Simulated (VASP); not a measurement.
# AlPt: cell size against the level of theory

Aim: relax AlPt at several levels and hold each cell against experiment. The levels: LDA, PBEsol, r2SCAN, r2SCAN + rVV10, rev-vdW-DF2, AM05 and BLYP + D3(BJ). The start is a computed cell from the Materials Project.

Calculated with VASP 6.6.1; LDA; plane waves and PAW (Al, Pt), in the first sound run; inputs show where later runs differ.

**What experiment says.**

“Analysis of the unconventional chiral fermions in a non-centrosymmetric chiral crystal bf PtAl” (2022, arxiv:2206.01159) reports for PtAl, cubic chiral B20 (FeSi type), by powder XRD, Rietveld refinement (crushed Czochralski-grown single crystal, 300 K): lattice constant a (cubic lattice constant) 4.864 Å [room-temperature value; no uncertainty given].

Most raw output is cut from this account.

## Step 1: Starting point

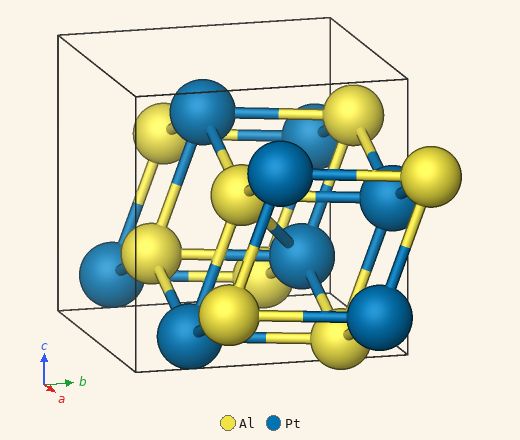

The starting structure, seen slightly off an axis (aluminium yellow, platinum blue). 2×1×1 cells are drawn.

Coordinates:

```
Al Pt
1.0
     4.87893    0.00000    0.00000
     0.00000    4.87893    0.00000
     0.00000    0.00000    4.87893
Al Pt
4 4
Direct
  0.84403 0.84403 0.84403
  0.65597 0.15597 0.34403
  0.34403 0.65597 0.15597
  0.15597 0.34403 0.65597
  0.15506 0.15506 0.15506
  0.34494 0.84494 0.65506
  0.65506 0.34494 0.84494
  0.84494 0.65506 0.34494
```

## Step 2: Relaxation with LDA

The start need not lie at this functional's minimum. ISIF = 3 frees volume, shape and positions, and EDIFFG sets the threshold on forces and stress at which the search stops. LDA, the lowest rung, knows the local density alone.

Contents of INCAR:

```
SYSTEM = AlPt
PREC = Accurate
ENCUT = 520
EDIFF = 1E-06
NELM = 100
ISMEAR = -1
SIGMA = 0.05
LREAL = .FALSE.
ALGO = Normal
GGA = CA
NBANDS = 34
LASPH = .TRUE.
LORBIT = 11
LWAVE = .FALSE.
LCHARG = .FALSE.
KPAR = 8
IBRION = 2
NSW = 60
ISIF = 3
EDIFFG = -0.01
```

Contents of POSCAR:

```
AlPt
1.0
    4.8789320700      0.0000000000      0.0000000000
    0.0000000000      4.8789320700      0.0000000000
    0.0000000000      0.0000000000      4.8789320700
Al Pt
4 4
Direct
    0.8440321000      0.8440321000      0.8440321000
    0.6559679000      0.1559679000      0.3440321000
    0.3440321000      0.6559679000      0.1559679000
    0.1559679000      0.3440321000      0.6559679000
    0.1550630600      0.1550630600      0.1550630600
    0.3449369400      0.8449369400      0.6550630600
    0.6550630600      0.3449369400      0.8449369400
    0.8449369400      0.6550630600      0.3449369400
```

Contents of KPOINTS:

```
Automatic mesh
0
Gamma
4 4 4
0 0 0
```

The projector-augmented-wave data sets are Al and Pt (PBE family, release 64).

Run with:

```console
mpirun -np 8 vasp_std
```

Wall time 19 s (8 MPI ranks of Intel Xeon Platinum 8559C (Emerald Rapids), shared host); peak memory 1.8 GiB.

The k-mesh is coarse for a metal. The PAW data sets were made with PBE, though LDA sets exist; this is a small mismatch. The run keeps the 12 symmetry operations of its start, so it cannot find a distortion of lower symmetry.

Relaxation path:

| step | energy less that of the first step (eV) | largest force (eV/Å) | pressure (GPa) | volume (Å³) |
| --- | --- | --- | --- | --- |
| 1 | 0.0000 | 0.0239 | -4.21 | 116.14 |
| 2 | 0.0630 | 0.0507 | 8.06 | 109.84 |
| 3 | -0.0320 | 0.0242 | -0.05 | 113.77 |
| 4 | -0.0320 | 0.0240 | 0.03 | 113.72 |
| 5 | -0.0321 | 0.0165 | 0.04 | 113.72 |
| 6 | -0.0322 | 0.0009 | 0.04 | 113.72 |

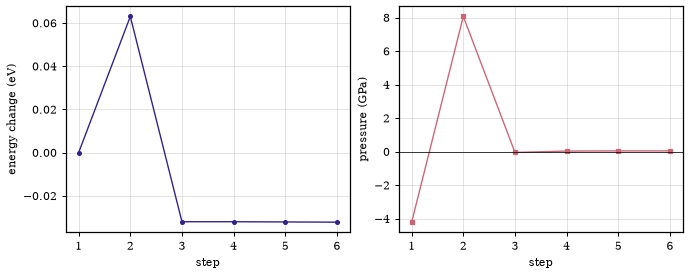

Energy and pressure along the relaxation.

| conventional cell, symmetrised | before | after | change |
| --- | --- | --- | --- |
| a (Å) | 4.879 | 4.845 | -0.7 % |
| b (Å) | 4.879 | 4.845 | -0.7 % |
| c (Å) | 4.879 | 4.845 | -0.7 % |
| volume (Å³/atom) | 14.52 | 14.21 | -2.1 % |

Final coordinates:

```xyz
8
Lattice="4.8448 0.0000 0.0000 0.0000 4.8448 0.0000 0.0000 0.0000 4.8448" Properties=species:S:1:pos:R:3 pbc="T T T"
Al    4.0901    4.0901    4.0901
Al    3.1772    0.7548    1.6676
Al    1.6676    3.1772    0.7548
Al    0.7548    1.6676    3.1772
Pt    0.7492    0.7492    0.7492
Pt    1.6732    4.0956    3.1716
Pt    3.1716    1.6732    4.0956
Pt    4.0956    3.1716    1.6732
```

This step gave:

```
electrons                       : 52
bands                           : 34
irreducible k points            : 11
symmetry operations             : 12
free energy (TOTEN)             : -55.4992 eV
energy at zero smearing         : -55.4930 eV
Fermi energy                    : 10.85 eV
pressure                        : 0.04338 GPa
metallic                        : yes
SCF cycles over all ionic steps : 45
```

It ends with a largest force of 0.001 eV/Å and a pressure of 0.04 GPa. The conventional cell has a = 4.845 Å.

## Step 3: Relaxation with PBEsol

This step: PBEsol; plane waves and PAW (Al, Pt) (VASP 6.6.1).

PBEsol restores the gradient expansion of exchange and is tuned for the cells of solids.

INCAR, as its differences from that of step 2:

```diff
@@ -9,3 +9,3 @@
 ALGO = Normal
-GGA = CA
+GGA = PS
 NBANDS = 34
```

POSCAR is that of step 2.

KPOINTS is that of step 2.

Run with:

```console
mpirun -np 8 vasp_std
```

Run time: 28 s. Hardware: 8 MPI ranks; peak memory 2.1 GiB.

The PAW data sets were made with PBE, which is usual practice but a small mismatch for other functionals.

Relaxation path:

| step | energy less that of the first step (eV) | largest force (eV/Å) | pressure (GPa) | volume (Å³) |
| --- | --- | --- | --- | --- |
| 1 | 0.0000 | 0.0369 | -1.26 | 116.14 |
| 2 | 0.0046 | 0.0271 | 2.14 | 114.23 |
| 3 | -0.0030 | 0.0330 | 0.02 | 115.39 |
| 4 | -0.0032 | 0.0225 | 0.02 | 115.39 |
| 5 | -0.0034 | 0.0109 | 0.01 | 115.40 |
| 6 | -0.0033 | 0.0131 | 0.00 | 115.40 |
| 7 | -0.0034 | 0.0029 | 0.01 | 115.40 |

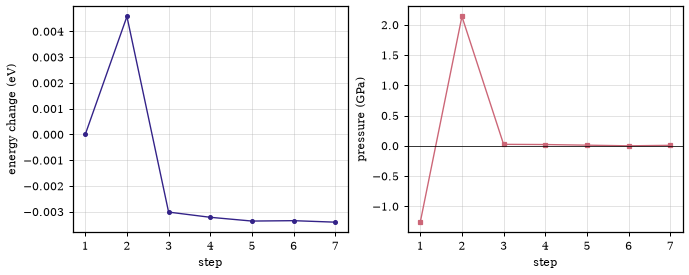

Energy and pressure along the relaxation.

| conventional cell, symmetrised | before | after | change |
| --- | --- | --- | --- |
| a (Å) | 4.879 | 4.869 | -0.2 % |
| b (Å) | 4.879 | 4.869 | -0.2 % |
| c (Å) | 4.879 | 4.869 | -0.2 % |
| volume (Å³/atom) | 14.52 | 14.42 | -0.6 % |

The relaxed structure:

```xyz
8
Lattice="4.8685 0.0000 0.0000 0.0000 4.8685 0.0000 0.0000 0.0000 4.8685" Properties=species:S:1:pos:R:3 pbc="T T T"
Al    4.1106    4.1106    4.1106
Al    3.1922    0.7579    1.6764
Al    1.6764    3.1922    0.7579
Al    0.7579    1.6764    3.1922
Pt    0.7519    0.7519    0.7519
Pt    1.6823    4.1166    3.1862
Pt    3.1862    1.6823    4.1166
Pt    4.1166    3.1862    1.6823
```

This step gave:

- free energy (TOTEN): -52.7095 eV
- energy at zero smearing: -52.7033 eV
- Fermi energy: 10.73 eV
- pressure: 0.008454 GPa
- SCF cycles over all ionic steps: 50

It ends at 14.42 Å³/atom, -0.6 % from the start, with 0.01 GPa left. The conventional cell has a = 4.869 Å.

## Step 4: Relaxation with r2SCAN

This step: r2SCAN; plane waves and PAW (Al, Pt) (VASP 6.6.1).

r2SCAN adds the kinetic-energy density, costs more than a GGA and is run with LASPH.

INCAR, as its differences from that of step 3:

```diff
@@ -9,5 +9,5 @@
 ALGO = Normal
-GGA = PS
+METAGGA = R2SCAN
+LASPH = .TRUE.
 NBANDS = 34
-LASPH = .TRUE.
 LORBIT = 11
```

POSCAR is that of step 3.

KPOINTS is that of step 3.

Run with:

```console
mpirun -np 8 vasp_std
```

It took 40 s on 8 MPI ranks; peak memory 2.1 GiB; 5.1 min of CPU time.

Little changed from the start: no atom moved by 0.005 Å and no cell edge by 0.1 %.

It ends at 14.50 Å³/atom, -0.1 % from the start, with 0.08 GPa left. The conventional cell has a = 4.878 Å.

## Step 5: Relaxation with r2SCAN + rVV10

This step: r2SCAN with rVV10; plane waves and PAW (Al, Pt) (VASP 6.6.1).

LUSE_VDW switches on a nonlocal correlation term for dispersion.

INCAR, as its differences from that of step 4:

```diff
@@ -10,2 +10,6 @@
 METAGGA = R2SCAN
+LUSE_VDW = .TRUE.
+IVDW_NL = 2
+BPARAM = 11.95
+CPARAM = 0.0093
 LASPH = .TRUE.
```

POSCAR is that of step 4.

KPOINTS is that of step 4.

Run with:

```console
mpirun -np 8 vasp_std
```

It took 3.6 min on 8 MPI ranks; peak memory 3.5 GiB.

Step by step:

| step | energy less that of the first step (eV) | largest force (eV/Å) | pressure (GPa) | volume (Å³) |
| --- | --- | --- | --- | --- |
| 1 | 0.0000 | 0.0233 | -1.16 | 116.14 |
| 2 | 0.0040 | 0.0261 | 2.05 | 114.39 |
| 3 | -0.0026 | 0.0245 | 0.06 | 115.45 |
| 4 | -0.0026 | 0.0245 | 0.01 | 115.48 |
| 5 | -0.0027 | 0.0144 | 0.01 | 115.48 |
| 6 | -0.0027 | 0.0020 | 0.00 | 115.48 |

| conventional cell, symmetrised | before | after | change |
| --- | --- | --- | --- |
| a (Å) | 4.879 | 4.870 | -0.2 % |
| b (Å) | 4.879 | 4.870 | -0.2 % |
| c (Å) | 4.879 | 4.870 | -0.2 % |
| volume (Å³/atom) | 14.52 | 14.43 | -0.6 % |

The relaxed structure:

```xyz
8
Lattice="4.8696 0.0000 0.0000 0.0000 4.8696 0.0000 0.0000 0.0000 4.8696" Properties=species:S:1:pos:R:3 pbc="T T T"
Al    4.1119    4.1119    4.1119
Al    3.1926    0.7577    1.6771
Al    1.6771    3.1926    0.7577
Al    0.7577    1.6771    3.1926
Pt    0.7558    0.7558    0.7558
Pt    1.6790    4.1138    3.1906
Pt    3.1906    1.6790    4.1138
Pt    4.1138    3.1906    1.6790
```

It ends at 14.43 Å³/atom, -0.6 % from the start, with 0.00 GPa left. The conventional cell has a = 4.870 Å. Against plain r2SCAN, the dispersion term moves a by -0.2 %.

## Step 6: Relaxation with rev-vdW-DF2

This step: rev-vdW-DF2; plane waves and PAW (Al, Pt) (VASP 6.6.1).

rev-vdW-DF2 revises the exchange of vdW-DF2 for solids.

INCAR, as its differences from that of step 5:

```diff
@@ -9,7 +9,8 @@
 ALGO = Normal
-METAGGA = R2SCAN
+GGA = MK
+AGGAC = 0
 LUSE_VDW = .TRUE.
-IVDW_NL = 2
-BPARAM = 11.95
-CPARAM = 0.0093
+PARAM1 = 0.1234
+PARAM2 = 0.711357
+ZAB_VDW = -1.8867
 LASPH = .TRUE.
```

POSCAR is that of step 5.

KPOINTS is that of step 5.

Run with:

```console
mpirun -np 8 vasp_std
```

The job ended after 3.9 min (8 MPI ranks; peak memory 4.1 GiB; 31 min of CPU time).

It ends at 14.68 Å³/atom, +1.1 % from the start, with 0.00 GPa left. The conventional cell has a = 4.897 Å.

## Step 7: Relaxation with AM05

This step: AM05; plane waves and PAW (Al, Pt) (VASP 6.6.1).

AM05 is built from the electron gas and the surface model, and does well on lattice constants.

INCAR, as its differences from that of step 6:

```diff
@@ -9,10 +9,5 @@
 ALGO = Normal
-GGA = MK
-AGGAC = 0
-LUSE_VDW = .TRUE.
-PARAM1 = 0.1234
-PARAM2 = 0.711357
-ZAB_VDW = -1.8867
+GGA = AM
+NBANDS = 34
 LASPH = .TRUE.
-NBANDS = 34
 LORBIT = 11
```

POSCAR is that of step 6.

KPOINTS is that of step 6.

Run with:

```console
mpirun -np 8 vasp_std
```

Wall time 62 s (8 MPI ranks); peak memory 2.1 GiB; 8 min of CPU time.

It ends at 14.36 Å³/atom, -1.1 % from the start, with 0.01 GPa left. The conventional cell has a = 4.862 Å.

## Step 8: Relaxation with BLYP + D3(BJ)

This step: BLYP with D3(BJ); plane waves and PAW (Al, Pt) (VASP 6.6.1).

BLYP comes from molecular chemistry and underbinds dense solids. A dispersion term adds the long-range attraction that semilocal functionals lack. D3 with Becke-Johnson damping keeps a finite attraction at short range.

INCAR, as its differences from that of step 7:

```diff
@@ -9,3 +9,12 @@
 ALGO = Normal
-GGA = AM
+GGA = B5
+ALDAX = 1
+AGGAX = 1
+AGGAC = 1
+ALDAC = 0
+IVDW = 12
+VDW_S6 = 1
+VDW_S8 = 2.6996
+VDW_A1 = 0.4298
+VDW_A2 = 4.2359
 NBANDS = 34
```

POSCAR is that of step 7.

KPOINTS is that of step 7.

Run with:

```console
mpirun -np 8 vasp_std
```

Elapsed: 2.3 min, on 8 MPI ranks; peak memory 2.2 GiB.

Dispersion corrections of this kind ignore metallic screening and tend to overbind metals.

It ends at 14.33 Å³/atom, -1.3 % from the start, with -0.05 GPa left. The conventional cell has a = 4.858 Å.

## Step 9: The cells as a table

This step: relaxed cells at several levels; plane waves and PAW (VASP 6.6.1).

Derived from the runs above.

Lengths are those of the conventional cell; cost is the wall time of each run, as given at its step, times its ranks, without the set-up around it. Results by level, by row:

| level | volume (Å³/atom) | change from the start (%) | a (Å) | cost (core minutes) |
| --- | --- | --- | --- | --- |
| LDA | 14.21 | -2.1 | 4.845 | 2.53 |
| PBEsol | 14.42 | -0.6 | 4.869 | 3.73 |
| r2SCAN | 14.5 | -0.1 | 4.878 | 5.33 |
| r2SCAN + rVV10 | 14.43 | -0.6 | 4.87 | 28.9 |
| rev-vdW-DF2 | 14.68 | 1.1 | 4.897 | 31.5 |
| AM05 | 14.36 | -1.1 | 4.862 | 8.27 |
| BLYP + D3(BJ) | 14.33 | -1.3 | 4.858 | 18.3 |

## Step 10: Results

```json
{"volume, LDA": "14.21 Å³/atom", "volume, PBEsol": "14.42 Å³/atom", "volume, r2SCAN": "14.50 Å³/atom", "volume, r2SCAN + rVV10": "14.43 Å³/atom", "volume, rev-vdW-DF2": "14.68 Å³/atom", "volume, AM05": "14.36 Å³/atom", "volume, BLYP + D3(BJ)": "14.33 Å³/atom"}
```

What this shows: For AlPt the levels give volumes between 14.21 Å³/atom (LDA) and 14.68 Å³/atom (rev-vdW-DF2), a spread of 3.3 %, while the cost of the finished runs spans a factor of 12. Within 1 % of experiment on every length: LDA, PBEsol, r2SCAN, r2SCAN + rVV10, rev-vdW-DF2, AM05 and BLYP + D3(BJ). The nearest, AM05, took 3.3 times the core time of LDA and lowers the largest miss from 0.39 to 0.05 %. Thermal and zero-point expansion, often some tenths of a per cent in length, bear on this order: with the measured lengths lowered by an assumed 0.4 % the nearest becomes LDA. The costs hold the number of ionic steps as well as the price of the functional. Adding rVV10 to r2SCAN changes the volume by -0.5 % (a by -0.2 %). Pairwise corrections of the D and TS kind ignore the screening in a metal, so they may overbind here. Within 0.02 Å all end in space group P2_13; the runs can't lower the symmetry of the start. The k-sampling is coarse for a metal, so the Fermi level, pressures and the shape of the cell carry errors. Spin-orbit coupling is left out. Each is a single relaxation on the plane waves of the start cell, so larger changes of volume carry a basis-set error that was not tested here.

Calculation against experiment:

```
              quantity  measured             LDA          PBEsol          r2SCAN  r2SCAN + rVV10     rev-vdW-DF2            AM05   BLYP + D3(BJ)
lattice constant a (Å)     4.864  4.845 (-0.4 %)  4.869 (+0.1 %)  4.878 (+0.3 %)  4.870 (+0.1 %)  4.897 (+0.7 %)  4.862 (-0.0 %)  4.858 (-0.1 %)
```

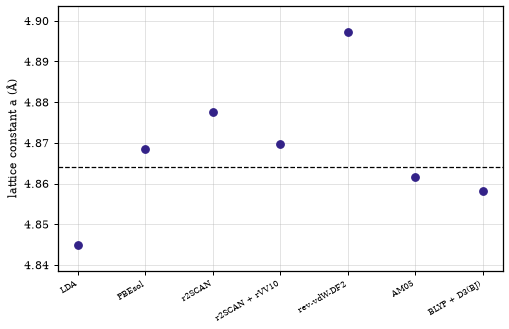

The lattice constant a by level; the dashed line is the measured value.

Measured values from arxiv:2206.01159 (2022).

How well it matches: For the lattice constant a, of the levels listed nearest comes AM05 (-0.0 %, good agreement) and farthest rev-vdW-DF2 (+0.7 %, good agreement). The grades are ours: good and fair within 0.7 and 1.5 % for the lattice constant a. For lattice constants the calculation has a static lattice, without zero-point motion or thermal expansion (measured at up to 300 K).

[Lines on the potential files, build, host, timing and source positions are cut from VASP's logs without a mark.]

[Logs are printed without paths, hosts, clocks, repeated set-up lines and the standing remarks that a program may print on its own settings, such as how far it seeks lower states.]

[Hosts, paths, dates, database ids (printed as entryN), source tags and the programs' standing remarks are cut or masked in the printed files.]

[A measured line is paired with the nearest computed mode of its activity, which favours agreement.]

[In band tables of VASP the shares of atoms and orbitals are scaled to a sum of 1 inside the atoms' spheres.]
